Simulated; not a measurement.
# LiBr: band edges and thermopower

LiBr in the cubic space group Fm3̄m; a = 5.501 Å. Bands from Quantum ESPRESSO (PBEsol, 18 × 18 × 18 k-points) were interpolated to a fine mesh. Transport follows from them with one relaxation time τ for all states and with bands that stay as they are when carriers are added.

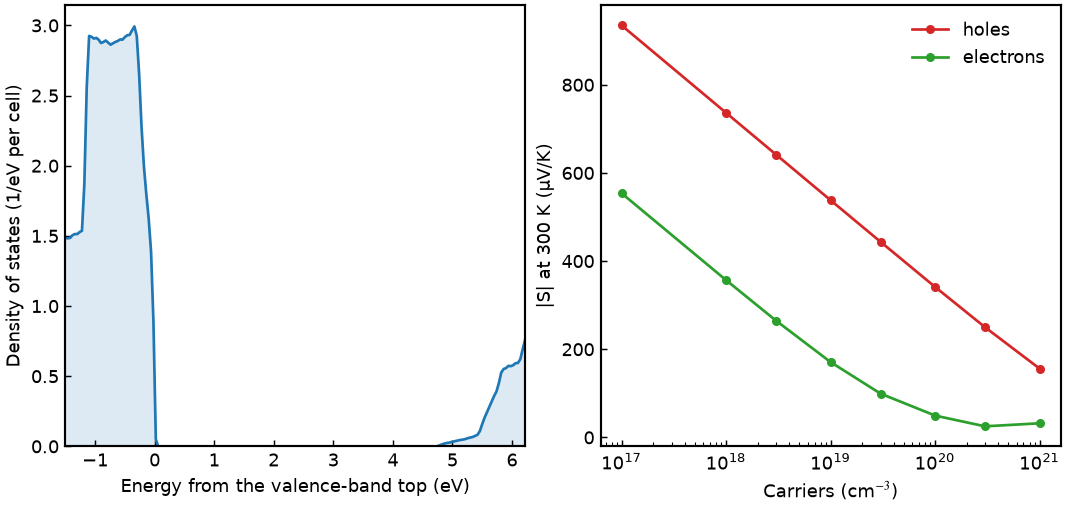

The computed gap is 4.76 eV; gaps from PBEsol are as a rule too small. Within 0.3 eV of the edges of the gap the cell has 0.57 states below and 0.0070 above, both spins counted. Where an edge holds more states, the same number of carriers leaves the Fermi level further out of the band, so |S| is larger for holes: 341 against 49 µV/K for electrons at 10²⁰ cm⁻³. A crystal with so wide a gap can hardly be doped like this; the curves show what its bands alone would give. Spin–orbit coupling is left out; it would split the bands at the edges, which can change the curves for holes most.

Measured cost of this study's runs, whether or not they are used above (Quantum ESPRESSO's pw.x, PBEsol, LiBr, 2 atoms, cutoff 74 Ry), all on 4 MPI ranks of Intel Xeon Platinum 8259CL at 2.50GHz (Skylake/Cascade Lake), shared host:

| run | k-mesh | dense mesh | runs | wall time |
| --- | --- | --- | --- | --- |
| SCF | 8×8×8 | – | 1 | 4.4 s |
| states at fixed density | 18×18×18 | 18×18×18 | 1 | 26 s |
| bands at fixed density | – | – | 3 | 3.6 to 27 s each |

Each time is that of one step. Some steps read the files of earlier runs, which need not all be listed here.

[This study's Quantum ESPRESSO runs used version 7.5.]
